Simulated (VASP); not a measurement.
# Electron bands of ZrS₂, by element

ZrS₂ (space group P3̄m1, No. 164), a = 3.661 Å and c = 5.827 Å. A PBE calculation by VASP (a plane-wave cutoff of 350 eV and 8 × 8 × 4 k-points). The size of the dots shows how much of each state lies on each element, as shares of the weight projected on atoms.

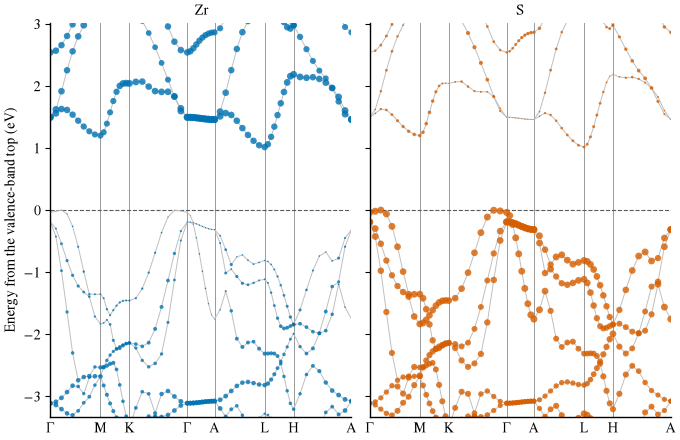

At the valence-band top, between Γ and M (about 22 % of the way from Γ), 98 % of the weight lies on S and 2 % on Zr. At the conduction-band bottom, at L, 85 % of the weight lies on Zr and 15 % on S. On the lines shown, the highest filled state is between Γ and M (about 22 % of the way from Γ), the lowest empty one at L. The gap between them is 1.02 eV and indirect; the smallest vertical gap is 1.53 eV, at Γ. Another maximum, between Γ and K (about 22 % of the way from Γ), lies only 2 meV lower. PBE as a rule gives too small a gap, so the measured one is probably larger.

Cost of the run (VASP, SCF and bands, PBE, ZrS2, 3 atoms, k-mesh 8×8×4, cutoff 350 eV): 6.8 s of wall time on 4 MPI ranks of Intel Xeon 6975P-C (Granite Rapids), shared host.
